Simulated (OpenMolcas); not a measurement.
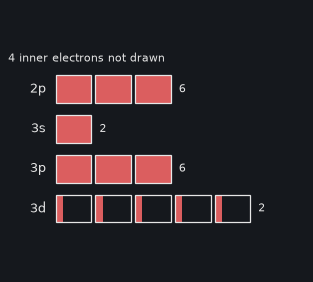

Figure 1. The outer shells of the leading configuration of the lowest level: a box for each of the 2l + 1 orbitals, shaded by the share of the shell that is filled, with the electron count at the right.

# Run report: Cr⁴⁺, multiconfigurational calculation

Cr⁴⁺, among 6 point charges of −1 e at 1.89 Å, tetragonal octahedron (D4h), axial distortion 0.89, whose field is part of the energies. Computed at this level: state-averaged CASSCF, active space 2 electrons in the shell 3d, basis ANO-RCC-VDZP, DKH2 scalar Hamiltonian, spin-orbit coupling by RASSI with atomic mean-field integrals (OpenMolcas).

### The program's output (extracts)
```
--- SEWARD ---
Basis set label: CR.ANO-RCC...5S4P2D1F.

      Electronic valence basis set:
      ------------------
      Associated Effective Charge  24.000000 au
      Associated Actual Charge     24.000000 au
      Nuclear Model: Point charge

      Shell  nPrim  nBasis  Cartesian Spherical Contaminant
         s      21       5        X
         p      15       4        X
         d      10       2                 X
         f       6       1                 X
                  Relativistic Douglas-Kroll-Hess integrals:
                    - DKH order of Hamiltonian: 2
                    - DKH order of Properties : 0
                  Atomic mean-field integrals
--- RASSCF ---
Wave function specifications:
      -----------------------------

      Number of closed shell electrons          18
      Number of electrons in active shells       2
      Max number of holes in RAS1 space          0
      Max nr of electrons in RAS3 space          0
      Number of inactive orbitals                9
      Number of active orbitals                  5
      Number of secondary orbitals              20
      Spin quantum number                      1.0
      State symmetry                             1
Orbital specifications:
      -----------------------

      Symmetry species                           1   2
                                                ag  au
      Frozen orbitals                            0   0
      Inactive orbitals                          3   6
      Active orbitals                            5   0
      RAS1 orbitals                              0   0
      RAS2 orbitals                              5   0
      RAS3 orbitals                              0   0
      Secondary orbitals                         7  13
      Deleted orbitals                           0   0
      Number of basis functions                 15  19
      Number of CSFs                            10
      Number of root(s) required                10
      Iter CI   SX   CI       RASSCF       Energy    max ROT     max BLB   max BLB  Level Ln srch  Step   QN
          iter iter root      energy       change     param      element    value   shift minimum  type update
 Nr of preliminary CI iterations:   1
      Total energies have been shifted. Add                -1000.00 au
        1   1    7    0   -52.52638525    0.00E+00   2.97E-01*   6  12 2 -6.04E-01*  0.00   0.00    SX    NO
        2   1    6    0   -52.95735293   -4.31E-01* -3.43E-02    5  11 2  1.78E-01*  0.07   0.00    SX    NO
        3   1    6    0   -52.96891438   -1.16E-02* -2.47E-02    6  12 2 -2.78E-02*  0.00   0.00    SX    NO
        4   1    6    0   -52.96988364   -9.69E-04* -1.00E-02    5  11 2  1.44E-02*  0.03   0.00    SX    NO
        5   1    5    0   -52.97006173   -1.78E-04*  2.97E-03    6  12 2 -5.92E-03*  0.02   0.70    QN   YES
        6   1    4    0   -52.97010140   -3.97E-05* -7.83E-04    6   9 1  1.59E-04*  0.02   1.01    QN   YES
        7   1    4    0   -52.97010143   -3.73E-08* -3.33E-04    6   9 1 -1.23E-04*  0.02   0.57    LS   YES
        8   1    3    0   -52.97010148   -4.57E-08*  8.36E-06    6  12 2 -1.48E-05   0.02   1.00    QN   YES
        9   1    2    0   -52.97010148   -2.88E-10   1.23E-07    3  10 1  9.36E-07   0.02   1.01    QN   YES
      Convergence after  9 iterations
       10   1    2    0   -52.97010148    0.00E+00   1.23E-07    6  12 2 -1.37E-07   0.02   1.01    QN   YES
      Natural orbitals and occupation numbers for root  1
      sym 1:   0.861648   0.861648  -0.000000   0.138352   0.138352
      Natural orbitals and occupation numbers for root  2
      sym 1:   0.861648  -0.000000   0.138352   0.861648   0.138352
      Natural orbitals and occupation numbers for root  3
      sym 1:  -0.000000   0.786201   0.213799   0.786201   0.213799
::    RASSCF root number  1 Total energy:  -1053.00519007
::    RASSCF root number  2 Total energy:  -1053.00519007
::    RASSCF root number  3 Total energy:  -1053.00201004
::    RASSCF root number  4 Total energy:  -1052.99474221
::    RASSCF root number  5 Total energy:  -1052.99474221
::    RASSCF root number  6 Total energy:  -1052.99171521
::    RASSCF root number  7 Total energy:  -1052.98181398
::    RASSCF root number  8 Total energy:  -1052.91743194
::    RASSCF root number  9 Total energy:  -1052.90408954
::    RASSCF root number 10 Total energy:  -1052.90408954
--- RASSCF ---
Wave function specifications:
      -----------------------------

      Number of closed shell electrons          18
      Number of electrons in active shells       2
      Max number of holes in RAS1 space          0
      Max nr of electrons in RAS3 space          0
      Number of inactive orbitals                9
      Number of active orbitals                  5
      Number of secondary orbitals              20
      Spin quantum number                      0.0
      State symmetry                             1
Orbital specifications:
      -----------------------

      Symmetry species                           1   2
                                                ag  au
      Frozen orbitals                            0   0
      Inactive orbitals                          3   6
      Active orbitals                            5   0
      RAS1 orbitals                              0   0
      RAS2 orbitals                              5   0
      RAS3 orbitals                              0   0
      Secondary orbitals                         7  13
      Deleted orbitals                           0   0
      Number of basis functions                 15  19
      Number of CSFs                            15
      Number of root(s) required                15
      Iter CI   SX   CI       RASSCF       Energy    max ROT     max BLB   max BLB  Level Ln srch  Step   QN
          iter iter root      energy       change     param      element    value   shift minimum  type update
 Nr of preliminary CI iterations:   1
      Total energies have been shifted. Add                -1000.00 au
        1   1    5    0   -52.88517298    0.00E+00   1.73E-02    7  14 1 -8.24E-03*  0.02   0.00    SX    NO
        2   1    5    0   -52.88572722   -5.54E-04*  4.99E-03    6  12 2 -8.73E-03*  0.00   0.00    SX    NO
        3   1    5    0   -52.88578079   -5.36E-05*  2.29E-03    6  12 2  3.28E-03*  0.01   0.00    SX    NO
        4   1    5    0   -52.88579041   -9.62E-06*  9.68E-04    6  12 2 -1.41E-03*  0.01   0.00    SX    NO
        5   1    5    0   -52.88579215   -1.74E-06*  2.89E-04    6  12 2  6.01E-04*  0.01   0.70    QN   YES
        6   1    3    0   -52.88579254   -3.95E-07*  3.19E-05    6   9 1 -6.63E-06   0.01   1.00    QN   YES
        7   1    3    0   -52.88579255   -2.00E-10   1.19E-05    6   9 1  3.92E-06   0.01   0.63    QN   YES
      Convergence after  7 iterations
        8   1    3    0   -52.88579255   -1.07E-10   1.19E-05    3  10 1 -2.31E-08   0.01   0.63    QN   YES
      Natural orbitals and occupation numbers for root  1
      sym 1:   0.652801  -0.000000   0.652801   0.347199   0.347199
      Natural orbitals and occupation numbers for root  2
      sym 1:   0.347199  -0.000000   0.652801   0.652801   0.347199
      Natural orbitals and occupation numbers for root  3
      sym 1:   0.240539   0.193884   1.038217   0.286820   0.240539
::    RASSCF root number  1 Total energy:  -1052.92928653
::    RASSCF root number  2 Total energy:  -1052.92928653
::    RASSCF root number  3 Total energy:  -1052.92661361
::    RASSCF root number  4 Total energy:  -1052.92438266
::    RASSCF root number  5 Total energy:  -1052.92034012
::    RASSCF root number  6 Total energy:  -1052.89245354
::    RASSCF root number  7 Total energy:  -1052.89060122
::    RASSCF root number  8 Total energy:  -1052.89024302
::    RASSCF root number  9 Total energy:  -1052.89024302
::    RASSCF root number 10 Total energy:  -1052.88409176
::    RASSCF root number 11 Total energy:  -1052.87748992
::    RASSCF root number 12 Total energy:  -1052.87334172
::    RASSCF root number 13 Total energy:  -1052.87334172
::    RASSCF root number 14 Total energy:  -1052.86855998
::    RASSCF root number 15 Total energy:  -1052.71661281
--- RASSI ---
SPIN-FREE ENERGIES:
  (Shifted by EMIN (a.u.) =      -1053.0051900693)

 SF State       Relative EMIN(au)   Rel lowest level(eV)    D:o, cm**(-1)      L_eff

     1             0.0000000000        0.0000000000              0.0000         3.0
     2             0.0000000000        0.0000000000              0.0000         3.0
     3             0.0031800298        0.0865330183            697.9359         3.0
     4             0.0104478565        0.2843006596           2293.0395         3.0
     5             0.0104478565        0.2843006596           2293.0395         3.0
     6             0.0134748582        0.3666695716           2957.3895         3.0
     7             0.0233760931        0.6360958991           5130.4594         3.0
    11             0.0759035410        2.0654405707          16658.9017         2.1
    12             0.0759035410        2.0654405707          16658.9017         2.1
    13             0.0785764609        2.1381744273          17245.5398         2.3
    14             0.0808074117        2.1988816915          17735.1769         2.0
    15             0.0848499490        2.3088847352          18622.4113         2.2
     8             0.0877581303        2.3880203807          19260.6833         1.0
    10             0.1011005342        2.7510856855          22189.0025         1.0
     9             0.1011005342        2.7510856855          22189.0025         1.0
    16             0.1127365297        3.0677172526          24742.8083         4.0
    17             0.1145888462        3.1181213539          25149.3448         3.9
    18             0.1149470449        3.1278684353          25227.9603         4.0
    19             0.1149470449        3.1278684353          25227.9603         4.0
    20             0.1210983084        3.2952528442          26578.0066         4.0
    21             0.1277001449        3.4748979674          28026.9422         3.9
    22             0.1318483485        3.5877763374          28937.3677         4.0
    23             0.1318483485        3.5877763374          28937.3677         4.0
    24             0.1366300873        3.7178940775          29986.8380         3.9
    25             0.2885772565        7.8525871892          63335.3870         0.2
     Dipole printing threshold changed to   1.00000000E+00
Eigenvalues of complex Hamiltonian:
   -----------------------------------
  (Shifted by EMIN (a.u.) =      -1053.0051900693)

 SO State       Relative EMIN(au)   Rel lowest level(eV)    D:o, cm**(-1)     J-value

     1            -0.0021129969        0.0000000000              0.0000         1.5
     2            -0.0018986089        0.0058337935             47.0527         1.7
     3            -0.0003666554        0.0475203718            383.2776         1.9
     4            -0.0003666554        0.0475203718            383.2776         1.9
     5             0.0004908860        0.0708552624            571.4862         1.9
     6             0.0015388844        0.0993727512            801.4953         2.1
     7             0.0029846675        0.1387145136           1118.8080         2.9
     8             0.0029846675        0.1387145136           1118.8080         2.9
     9             0.0035163158        0.1531814013           1235.4913         2.9
    10             0.0103615693        0.3394502381           2737.8508         2.9
    11             0.0103615693        0.3394502381           2737.8508         2.9
    12             0.0103617119        0.3394541181           2737.8821         2.5
    13             0.0103880630        0.3401711704           2743.6655         2.6
    14             0.0104212401        0.3410739643           2750.9470         2.6
    15             0.0110461028        0.3580773444           2888.0886         3.2
    16             0.0136206369        0.4281339859           3453.1335         2.9
    17             0.0136206369        0.4281339859           3453.1335         2.9
    18             0.0140590720        0.4400644127           3549.3589         3.1
    19             0.0237017499        0.7024550457           5665.6820         3.0
    20             0.0237444298        0.7036164237           5675.0492         2.7
    21             0.0237444298        0.7036164237           5675.0492         2.7
    22             0.0757284032        2.1181724028          17084.2126         1.9
    23             0.0757284032        2.1181724028          17084.2126         1.9
    24             0.0782663405        2.1872331962          17641.2254         2.1
    25             0.0806544562        2.2522171334          18165.3562         1.1
    26             0.0846051046        2.3597197538          19032.4234         1.2
    27             0.0878893932        2.4490897995          19753.2414         1.2
    28             0.0878893932        2.4490897995          19753.2414         1.2
    29             0.0879129421        2.4497305973          19758.4098         1.4
    30             0.1003333594        2.7877073711          22484.3763         1.0
    31             0.1004572144        2.7910776353          22511.5593         1.2
    32             0.1012259462        2.8119958940          22680.2764         1.4
    33             0.1012259462        2.8119958940          22680.2764         1.4
    34             0.1020940811        2.8356190499          22870.8100         1.0
    35             0.1021627918        2.8374887619          22885.8903         1.0
    36             0.1127580876        3.1258014481          25211.2889         1.6
    37             0.1146266395        3.1766473355          25621.3887         1.6
    38             0.1149768511        3.1861770789          25698.2512         2.8
    39             0.1149768511        3.1861770789          25698.2512         2.8
    40             0.1211238115        3.3534443937          27047.3531         3.5
    41             0.1277310084        3.5332353795          28497.4652         3.4
Weights of the five most important spin-orbit-free states for each spin-orbit state.

 SO State  Total energy (au)           Spin-free states, spin, and weights
 -------------------------------------------------------------------------------------------------------
    1        -0.002113       1 1.0  0.4888    2 1.0  0.4888    6 1.0  0.0145    5 1.0  0.0036    4 1.0  0.0036
    2        -0.001899       1 1.0  0.4941    2 1.0  0.4941    4 1.0  0.0053    5 1.0  0.0053    7 1.0  0.0008
    3        -0.000367       2 1.0  0.9272    3 1.0  0.0606    6 1.0  0.0098    4 1.0  0.0014    5 1.0  0.0008
    4        -0.000367       1 1.0  0.9272    3 1.0  0.0606    6 1.0  0.0098    5 1.0  0.0014    4 1.0  0.0008
    5         0.000491       3 1.0  0.3207    2 1.0  0.3107    1 1.0  0.3107    5 1.0  0.0287    4 1.0  0.0287
    6         0.001539       2 1.0  0.4906    1 1.0  0.4906    5 1.0  0.0093    4 1.0  0.0093   16 0.0  0.0001
    7         0.002985       3 1.0  0.8887    2 1.0  0.0313    1 1.0  0.0312    5 1.0  0.0240    4 1.0  0.0240
    8         0.002985       3 1.0  0.8887    1 1.0  0.0313    2 1.0  0.0312    4 1.0  0.0240    5 1.0  0.0240
    9         0.003516       3 1.0  0.6006    2 1.0  0.1852    1 1.0  0.1852    4 1.0  0.0144    5 1.0  0.0144
   10         0.010362       5 1.0  0.8551    6 1.0  0.0758    3 1.0  0.0477    7 1.0  0.0203   12 0.0  0.0006
   11         0.010362       4 1.0  0.8551    6 1.0  0.0758    3 1.0  0.0477    7 1.0  0.0203   11 0.0  0.0006
   12         0.010362       4 1.0  0.4484    5 1.0  0.4484    6 1.0  0.1013    1 1.0  0.0009    2 1.0  0.0009
```

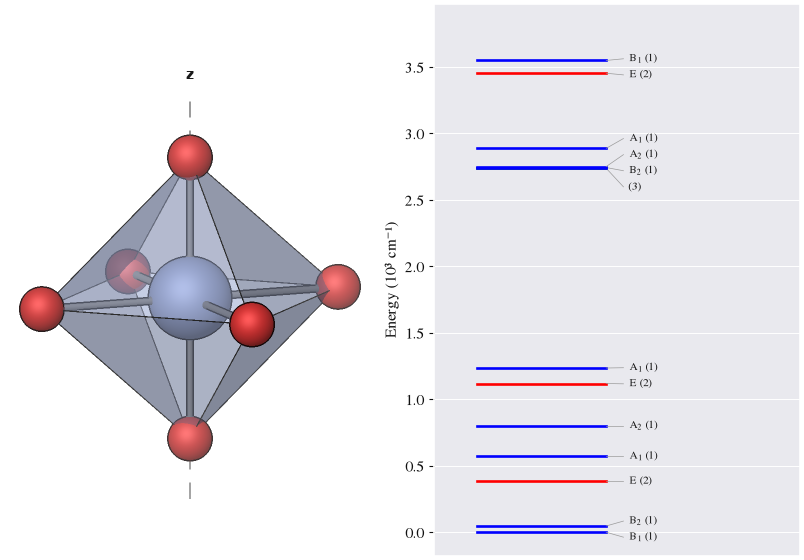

Figure 2. Cr⁴⁺ (3d²) among 6 point charges of −1 e at 1.89 Å, arranged as: tetragonal octahedron (D4h), axial distortion 0.89, with its levels. Labels give the representation in O, Td, D4 or D3 as the site allows (double group for half-integer spin) where it could be assigned and, in brackets, the degeneracy; spin-free states, where drawn, share the zero of the spin-orbit levels. The ground level is B₁, non-degenerate, 100 % from states of spin multiplicity 3. The next level lies at 47 cm⁻¹ (B₂).

### Input
```
&GATEWAY
Coord
1

Cr 0.0 0.0 0.0
Basis=ANO-RCC-VDZP
Group=XYZ
NoMove
AngMom=0.0 0.0 0.0
AMFI
XField
3 Angstrom 0
1.890000 0.000000 0.000000 -1.000000
0.000000 1.890000 0.000000 -1.000000
0.000000 0.000000 1.682100 -1.000000
&SEWARD
&RASSCF
FileOrb=start.orb
Symmetry=1
Spin=3
nActEl=2 0 0
Inactive=3 6
Ras2=5 0
CIRoot=10 10 1
SDav=10
CIMx=300
Iter=120 100
PrWF=0.3
OrbListing=Nothing
MaxOrb=0
>>> COPY $Project.JobIph JOB001
&RASSCF
FileOrb=start.orb
Symmetry=1
Spin=1
nActEl=2 0 0
Inactive=3 6
Ras2=5 0
CIRoot=15 15 1
SDav=15
CIMx=300
Iter=120 100
PrWF=0.3
OrbListing=Nothing
MaxOrb=0
>>> COPY $Project.JobIph JOB002
&RASSI
NrOfJobIphs=2 10 15
1 2 3 4 5 6 7 8 9 10
1 2 3 4 5 6 7 8 9 10 11 12 13 14 15
IphNames
JOB001
JOB002
EJob
SpinOrbit
DIPRint=1.0
SOCoupling=1000.0
Subsets=2
Property=9
'ANGMOM' 1 'ANGMOM' 2 'ANGMOM' 3 'MLTPL  1' 1 'MLTPL  1' 2 'MLTPL  1' 3
'AMFI' 1 'AMFI' 2 'AMFI' 3
SOProperty=3
'ANGMOM' 1 'ANGMOM' 2 'ANGMOM' 3
```

The file start.orb holds starting orbitals from an earlier step. A driver script formed the levels outside the program, from RASSI's spin-orbit matrix and the active-space energies, averaged over the components of each term or state.

Launched with:
```bash
OMP_NUM_THREADS=1 MOLCAS_MEM=1689 MOLCAS_PROJECT=a pymolcas a.inp > a.log  # once for each step of the input, in one work folder
```

### Summary

- outcome: converged
- energy of the lowest spin-free term: −1053.00519 hartree
- energy of the lowest spin-orbit level: −1053.00730 hartree
- largest spread among components of a term: 0.0 cm⁻¹
- hardware: 1 thread of Arm Neoverse V1, 24 GiB of memory available, shared host
- wall time: 4.9 s

### Notes

Without dynamic correlation the splittings between terms come out too large, often by 20 to 50 %. Limits: point charges lack covalency, field too small at true ligand charges.
